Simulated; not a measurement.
# GaN (F-43m): V_N-V_Ga, q = −1, part 2 of 2

Aim: the structure, spin and electronic states of V_N-V_Ga in GaN (F-43m) with charge −1. The model is a cell of 54 host atoms with 1 N and 1 Ga taken out.

Plane-wave PAW DFT, r2SCAN; relaxation and single points of a defect supercell at fixed charge in a uniform background.

So far: Set-up; Geometry, r2SCAN.

### Step 2. Geometry, r2SCAN (continued)

Level of this step: plane-wave PAW DFT, r2SCAN; relaxation of all atoms of a defect supercell at fixed charge in a uniform background; PAW set soft_1.

Relaxation path:

```csv
step,energy less that of the first step (eV),largest force component (eV/Å)
1,0.0000,1.9897
2,-1.4201,0.9107
3,-1.8390,0.1349
4,-1.8456,0.0584
5,-1.8450,0.0825
6,-1.8465,0.0037
```

Relaxation step 5 was tried and not accepted.

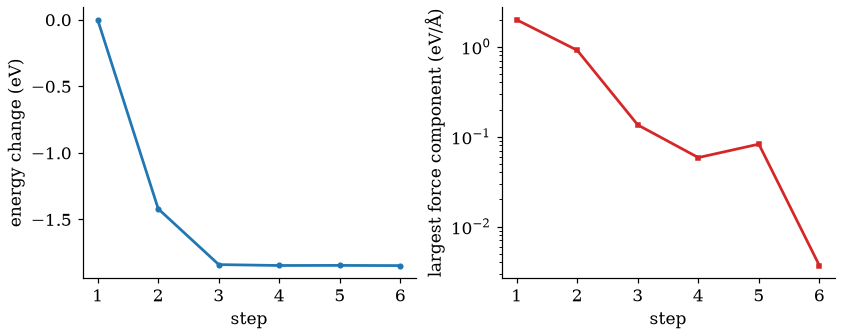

Energy and largest force along the relaxation.

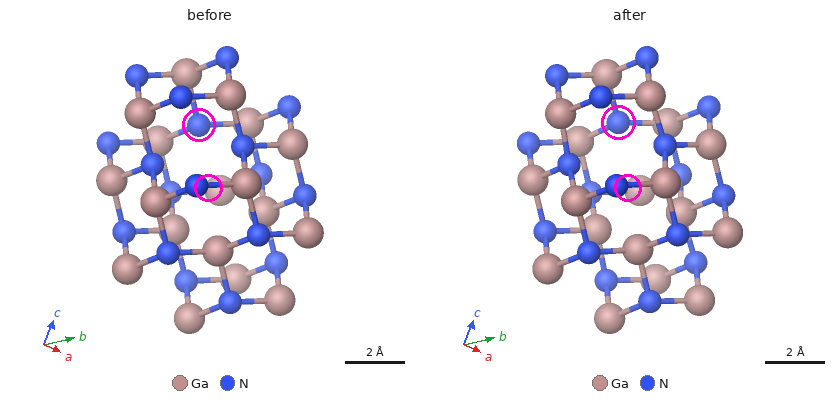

Before and after: the atoms that start within 5 Å of the centre. N12, which moves most, is ringed if it is among them. A ring with no atom in it marks the empty centre.

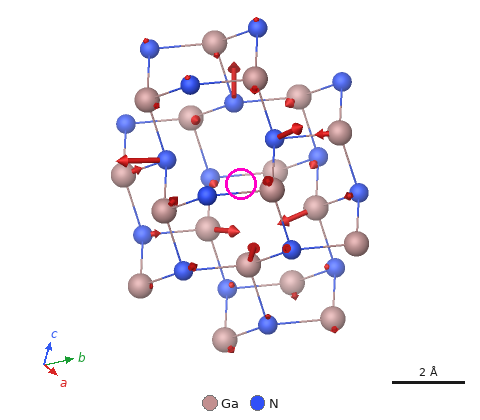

Displacements in the relaxation from the typed sites near the centre, exaggerated, the mean shift taken out; the longest in the cell stands for 0.14 Å. A ring marks the centre wherever it is empty.

The atoms that moved most (Å, from the sites as typed, ahead of the random displacement, the mean shift of all atoms taken out):

```csv
atom,dx,dy,dz,length
N12,0.083,-0.074,-0.087,0.141
N24,-0.074,0.083,-0.087,0.141
N28,0.074,0.074,0.065,0.124
Ga43,0.046,-0.082,-0.041,0.102
Ga31,-0.082,0.046,-0.040,0.102
Ga27,0.041,0.041,0.081,0.100
Ga33,-0.029,0.012,-0.033,0.045
Ga45,0.012,-0.029,-0.033,0.045
```

The largest force component ends at 0.0037 eV/Å, within the tolerance of 0.02 eV/Å. The energy fell by 1.85 eV, counted from the randomly displaced start.

The atoms nearest to the centre after the run:

```csv
atom,distance (Å)
Ga27,2.372
Ga31,2.374
Ga43,2.378
N28,2.573
N12,2.580
N24,2.584
Ga17,3.285
Ga11,3.289
Ga33,3.291
N10,3.292
Ga39,3.292
Ga23,3.292
N16,3.294
Ga45,3.294
N22,3.295
N38,3.301
```

### Step 3. Levels and charges at this geometry

This run also reports how far each state near the gap is spread, and the spin density at the nuclei.

Contents of qm1_M1.point/input.yaml:

```yaml
crystal:
  checkpoint: "../qm1_M1.relax.run"
  host: checkpoint
total_charge: -1
basis:
  ecutwfc: 500
  xc_grid: 2
hamiltonian:
  xc: r2scan
  pseudopotentials: { kind: paw, paw: { folder: soft_1 } }
kpoints:
  mp_grid: { grid: [2, 2, 2], shift: [0.5, 0.5, 0.5] }
magnetization:
  spin_polarized: true
  initial_magnetization: 1
  spin_locking: { lock_magnetization: hard }
scf:
  occupations: { method: fermi_dirac, width: 0.01 }
  max_iter: 80
output:
  forces: true
  eigenvalues: true
  charged_corrections:
    epsilon: 6.0
    static_epsilon: 10.56
    defect_position: [0.375, 0.375, 0.541667]
  eigenstates: { localisation: true }
  populations: true
  efg: {}
checkpoint:
  read: "../qm1_M1.relax.run"
  write: "../qm1_M1.point.run"
  compress: false
  write_wavefunctions: false
  write_every: 100000
```

Launch:

```sh
$ dft run input.yaml --threads 8 --pin off --max-ram 15073MiB --backend cpu --events-out ev --progress --plain --runs-dir out
```

Numbers of over 12 decimals in the logs are rounded to 6 here.

What it wrote:

```text
[...]
crystal.checkpoint: the structure is that of <dir>, a `relax` run, at its step 6: its result, under r2scan at a charge of -1 e; 52 atoms read, 0 with a starting moment; crystal.structure_sha256 for this input is
[...]
Crystal: 52 atoms, lattice volume = 614.353 Å³
Basis set: ecut = 500 eV, 15593 PW (Γ), exchange–correlation on 144×144×144 points (8 copies of the dense FFT grid, shifted against one another)
Bands: 287, of which v1, the nominal top of the filled ones, is band 235 counted from 1 (234 counted from 0)
Symmetry: 1 space group operations
[...]
k-points: 4 of 8 (time reversal used)
[...]
Stability of the state it starts from, as read at its close in the collinear treatment: not read, because the mixer in use, unlike msr1, does not test its closes by its own steps (another_mixer); its run was given moments
Starting moments: Σ|m| = 1 μB on 52 of 52 sites; this step starts from the density that it was given
[...]
SCF iter   2: F=-108569.450509 eV  HF=-108569.450509 eV  |F-HF|=1.75e-8  |Δ(HF+E_count)|=   2.01e-8  Δρ=8.83e-7 (↑7.69e-7 ↓8.83e-7)  dr2=1.54e-8  dr2_τ=8.27e-11  dr2_m=1.37e-10  M=1.000 μB ∫|m|=1.234 μB  ethr=5.10e-12  ⟨swp⟩=1.0  Hψ=6316  notcnv=0
SCF 1 converged in 2 iterations: F = -108569.450509 eV  dr2 = 1.54e-8
[...]
this state was not tested for a lower state beside it, because the mixer in use, unlike msr1, does not test its closes by its own steps (another_mixer; see scf.mixing.algorithm and scf.lower_state_search)
SCF converged after 2 iterations
Magnetization: 1.0000 μB (235.0000 up, 234.0000 down)
Absolute magnetization: 1.2346 μB (∫|ρ↑−ρ↓|, with the PAW one-centre terms)
[...]
Per-site moments (μB) at R_I (Å): [(5.5812207601642156e-5, 0.801972), (-0.000697739, 0.798682), (-0.000205944, 0.798682), [... 49 left out ...]
Free energy (F): -108569.450509 eV
[...]
Internal energy: -108569.450451 eV  (E = F + TS)
E sigma→0 (E₀):  -108569.450480 eV
Entropy (-TS):   -0.000059 eV (-0.001 meV/atom)
Fermi energy:    9.738919 (↑ 10.469323, ↓ 9.738919) eV
[...]
--- Forces (eV/Å), atoms counted from 1 ---
  atom   1  Ga     0.00076331     0.00108139    -0.00032322
  atom   2  N      0.00121174     0.00031979     0.00002557
  [... 7 atoms left out ...]
  atom  10  N     -0.00070277     0.00312905     0.00062778
  atom  11  Ga     0.00059650    -0.00096646     0.00003176
  atom  12  N      0.00074773     0.00175439    -0.00029908
  [... 4 atoms left out ...]
  atom  17  Ga    -0.00108847    -0.00058506    -0.00037571
  [... 6 atoms left out ...]
  atom  24  N      0.00112979    -0.00028528    -0.00058360
  [... 2 atoms left out ...]
  atom  27  Ga    -0.00242385    -0.00328757    -0.00371705
  atom  28  N      0.00023783    -0.00027181    -0.00100996
  [... 2 atoms left out ...]
  atom  31  Ga    -0.00141492     0.00244696    -0.00093103
  [... 1 atom left out ...]
  atom  33  Ga    -0.00245713     0.00139269    -0.00020558
  [... 9 atoms left out ...]
  atom  43  Ga     0.00101166    -0.00150782     0.00140783
  [... 9 atoms left out ...]
  max |Σ_I F_I| component: 2.57e-3 eV/Å
--- PAW observables at the nuclei: V_zz in 10²¹ V/m², potentials from the cell's mean, atoms counted from 1 ---
  [... 18 lines on atoms farther from the defect left out ...]
  atom  10  N  V_zz =    +1.525151   η = 0.3301   by run symmetry: allowed
            electrostatic potential = -517.029708 V   contact ρ = 1412.618204 e/Å³   contact ρ_s (e/Å³): all electrons -0.009511, valence -0.010314
  atom  11  Ga V_zz =    -4.420126   η = 0.0901   by run symmetry: allowed
[...]
atom  12  N  V_zz =    -0.661693   η = 0.6972   by run symmetry: allowed
[...]
atom  17  Ga V_zz =    -4.581281   η = 0.1683   by run symmetry: allowed
[...]
atom  24  N  V_zz =    -0.671958   η = 0.6739   by run symmetry: allowed
[...]
atom  27  Ga V_zz =    +6.500033   η = 0.3737   by run symmetry: allowed
[...]
atom  28  N  V_zz =    -1.713548   η = 0.0916   by run symmetry: allowed
[...]
atom  31  Ga V_zz =    +6.405161   η = 0.3499   by run symmetry: allowed
[...]
atom  33  Ga V_zz =    -5.306228   η = 0.0833   by run symmetry: allowed
[...]
atom  43  Ga V_zz =    +6.369914   η = 0.3503   by run symmetry: allowed
[...]
--- Charged-cell corrections in eV (Makov–Payne, q = -1.000 e, ε = 6.000 of the electrons, 10.560 with the ions) ---
[...]
E_corr1          = +0.407697  (monopole, q²α_M/2εL)
  F Makov-Payne    = n/a  (the rows are of the electrons' constant alone; dft place-levels tells what screens the charge)
[...]
--- Band table (eV; the first three rows and the last of 8) ---
[...]
[... further k-points left out ...]
--- Löwdin populations: 52 sites ---
  site symbol       q [e]    m [muB]
     0     Ga     12.1753     0.0002
     1      N      5.8159    -0.0006
  [... 7 atoms left out ...]
     9      N      5.8003    -0.0007
    10     Ga     12.1807    -0.0151
    11      N      5.7564     0.3489
  [... 4 atoms left out ...]
    16     Ga     12.1820    -0.0170
  [... 6 atoms left out ...]
    23      N      5.7569     0.3475
  [... 2 atoms left out ...]
    26     Ga     12.3727    -0.0017
    27      N      5.7900     0.2411
  [... 2 atoms left out ...]
    30     Ga     12.3717    -0.0005
  [... 1 atom left out ...]
    32     Ga     12.1830    -0.0110
  [... 9 atoms left out ...]
    42     Ga     12.3721    -0.0005
  [... 9 atoms left out ...]
  spilling = 0.001791 (of n_electrons = 469.000000)
```

Run time: 52 s. Hardware: 8 threads of Arm Neoverse V2, shared host; peak memory 7.7 GiB; 6.3 min of CPU time.

From eigenstates.tsv, first k-point; energies on the run's zero. The participation number counts the atoms that a state is spread over, of 52; bands count from 0.

```csv
spin,band,energy (eV),occupation,participation,largest share on,share
down,228,8.320,1.00,28.6,N28,0.07
down,229,8.380,1.00,17.1,N28,0.15
down,230,8.610,1.00,25.3,N24,0.10
down,231,8.671,1.00,25.9,N28,0.08
down,232,8.888,1.00,27.4,N24,0.07
down,233,9.664,1.00,3.9,N28,0.48
down,234,9.876,0.00,4.1,N12,0.34
down,235,11.782,0.00,31.2,Ga27,0.10
down,236,12.438,0.00,21.9,Ga27,0.15
down,237,12.543,0.00,9.6,Ga43,0.20
down,238,13.541,0.00,46.3,Ga15,0.03
up,229,8.273,1.00,28.5,N28,0.09
up,230,8.498,1.00,29.9,Ga31,0.06
up,231,8.583,1.00,25.1,N24,0.07
up,232,8.779,1.00,22.2,N28,0.16
up,233,8.982,1.00,6.9,N12,0.25
up,234,9.061,1.00,6.4,N28,0.37
up,235,11.767,0.00,31.8,Ga27,0.10
up,236,12.413,0.00,21.2,Ga27,0.15
up,237,12.516,0.00,9.4,Ga43,0.20
up,238,13.524,0.00,46.5,Ga15,0.03
up,239,13.624,0.00,46.5,Ga49,0.04
```

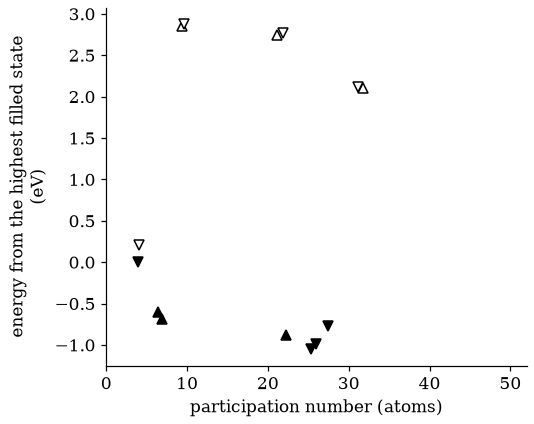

States next to the filling edge at the first k-point: energy against spread. Filled marks are occupied, open marks empty; triangles up and down are the spins.

Under r2SCAN at the first k-point of a 2×2×2 shifted mesh, the highest filled state is spin down, spread over 4 of 52 atoms, and the lowest empty one, 0.21 eV above it, is spin down, spread over 4 of 52 atoms.

Löwdin populations of the atoms near the centre, and their excess over far atoms of the same element, which can also hold differences between inequivalent host sites (the log counts sites from 0):

```csv
atom,distance from the centre (Å),electrons,excess
Ga27,2.37,12.373,0.196
Ga31,2.37,12.372,0.195
Ga43,2.38,12.372,0.195
N28,2.57,5.790,-0.024
N12,2.58,5.756,-0.058
N24,2.58,5.757,-0.057
Ga17,3.29,12.182,0.005
Ga11,3.29,12.181,0.004
```

The largest moments in the atoms' spheres: N12 0.25, N24 0.25, N28 0.17, N52 0.06, N46 0.04, N34 0.04 μB.

Isotropic hyperfine couplings from the contact spin densities (Fermi contact term with core polarisation, no dipolar part), the largest:

```csv
atom,isotope,distance from the centre (Å),contact spin density (e/Å³),A (MHz)
Ga17,69Ga,3.29,-0.545,-86.9
Ga39,69Ga,3.29,-0.544,-86.7
Ga11,69Ga,3.29,-0.460,-73.3
Ga23,69Ga,3.29,-0.458,-73.0
Ga7,69Ga,3.99,-0.356,-56.7
Ga19,69Ga,4.00,-0.354,-56.5
Ga45,69Ga,3.29,-0.350,-55.9
Ga33,69Ga,3.29,-0.350,-55.8
Ga25,69Ga,3.99,-0.255,-40.7
Ga51,69Ga,5.59,-0.140,-22.3
```

From the caveats of place-levels on the r2SCAN run of this state at a 2×2×2 shifted mesh, each cut to its opening words:

- charge −1 (1 μB): it parts from the run at its places by a charge that spreads by about 1.6 Å along one vector (1.3 Å or more is wide), by its potential at epsilon 6, taken for [...]
- charge −1 (1 μB): the far atoms show a dipole or second moment of the defect's charge, for which the correction takes or leaves out 0.302 eV: further moments aren't read, and [...]
- charge −1 (1 μB): its displacements don't fall off away from the defect: farther atoms stand 0.011 Å off the host's places
- charge −1 (1 μB): flagged: stability check not made

### Step 4. Summary of results

```
charge                                                                 : −1
total moment                                                           : 1.00 μB, locked in the input
energy gained in the first finished relaxation of this state as set up : 1.85 eV, from the randomly displaced start
largest displacement from the ideal sites                              : 0.14 Å
atoms nearest to the centre                                            : Ga 2.37, Ga 2.37, Ga 2.38, N 2.57, N 2.58, N 2.58 Å
correction by place-levels, image charge and alignment (r2SCAN)        : 0.83 eV
highest filled state at the first k-point                              : spin down, spread over 4 of 52 atoms
lowest empty state at the first k-point                                : 0.21 eV above it, spin down, spread over 4 of 52 atoms
largest moment in an atom's sphere                                     : 0.25 μB on N12; 1 other comes within a tenth of that
largest contact hyperfine coupling                                     : -87 MHz (69Ga, Ga17)
```

What this shows: At charge −1 the cell relaxes by 1.85 eV from its start (a figure that depends in part on that start) in its first finished relaxation; after the last one (r2SCAN) atoms stand up to 0.14 Å from the ideal sites; at the first k-point the highest filled state is spread over 4 of 52 atoms and the lowest empty one lies 0.21 eV above it. place-levels (r2SCAN) holds charge −1 at 1 μB, and puts (0/−1) at 1.05 eV and (−1/−2) at 1.60 eV above the valence top, with a gap of 2.17 eV. The energy fell by 1.846 eV from the randomly displaced start; against the sites as typed, N12 ends farthest off, by 0.14 Å, once the mean shift is taken out. Against a neutral run at the same places, place-levels reads the difference in charge as wide (1.55 Å where it is widest against the cell, wide from 1.35 Å); the carrier so read can be that of either run. What this leaves open: r2SCAN makes the gap too small and tends to spread out bound carriers.

[Logs are printed without paths, hosts, clocks, repeated set-up lines and the standing remarks that a program may print on its own settings, such as how far it seeks lower states.]

[Hosts, paths, dates, database ids (printed as entryN), source tags and the programs' standing remarks are cut or masked in the printed files.]

[A defect's name tells the site on which it was built; relaxed atoms can leave that site.]

[For some hosts the program warned that the k-mesh of the response run may be too coarse for force constants and the static dielectric constant; such warnings are not shown here.]
